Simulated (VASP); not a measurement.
# Atoms in MoS₂

MoS₂ (space group P6₃/mmc, No. 194), a = 3.185 Å and c = 13.935 Å. Cell and atoms were relaxed with PBE in VASP.

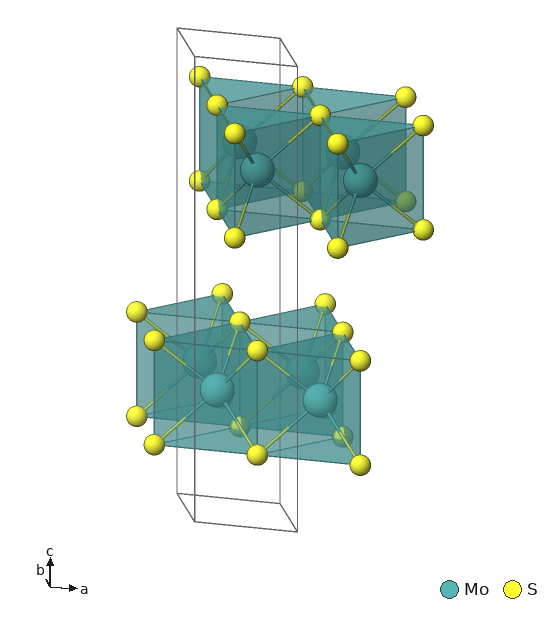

The Mo atoms sit inside the shaded polyhedra. Thin lines mark the conventional cell. Atoms beyond the cell are drawn where they complete the neighbours of those inside.

Each Mo has six S neighbours, 2.41 Å away, at the corners of a trigonal prism. The MoS₆ trigonal prisms share edges with one another. Each S is bound to three Mo. The bonds drawn link the atoms into layers; none run from one layer to the next.

The conventional cell holds 2 formula units in 122.4 Å³, which makes a density of 4.34 g/cm³. The relaxed cell's volume is 14.2 % larger than the measured one.

Cost of the run (VASP, cell relaxation, PBE, MoS2, 6 atoms, k-mesh 10×10×3, cutoff 520 eV): 10 min of wall time on 4 MPI ranks of AMD EPYC 7R43 (Zen 3), shared host.
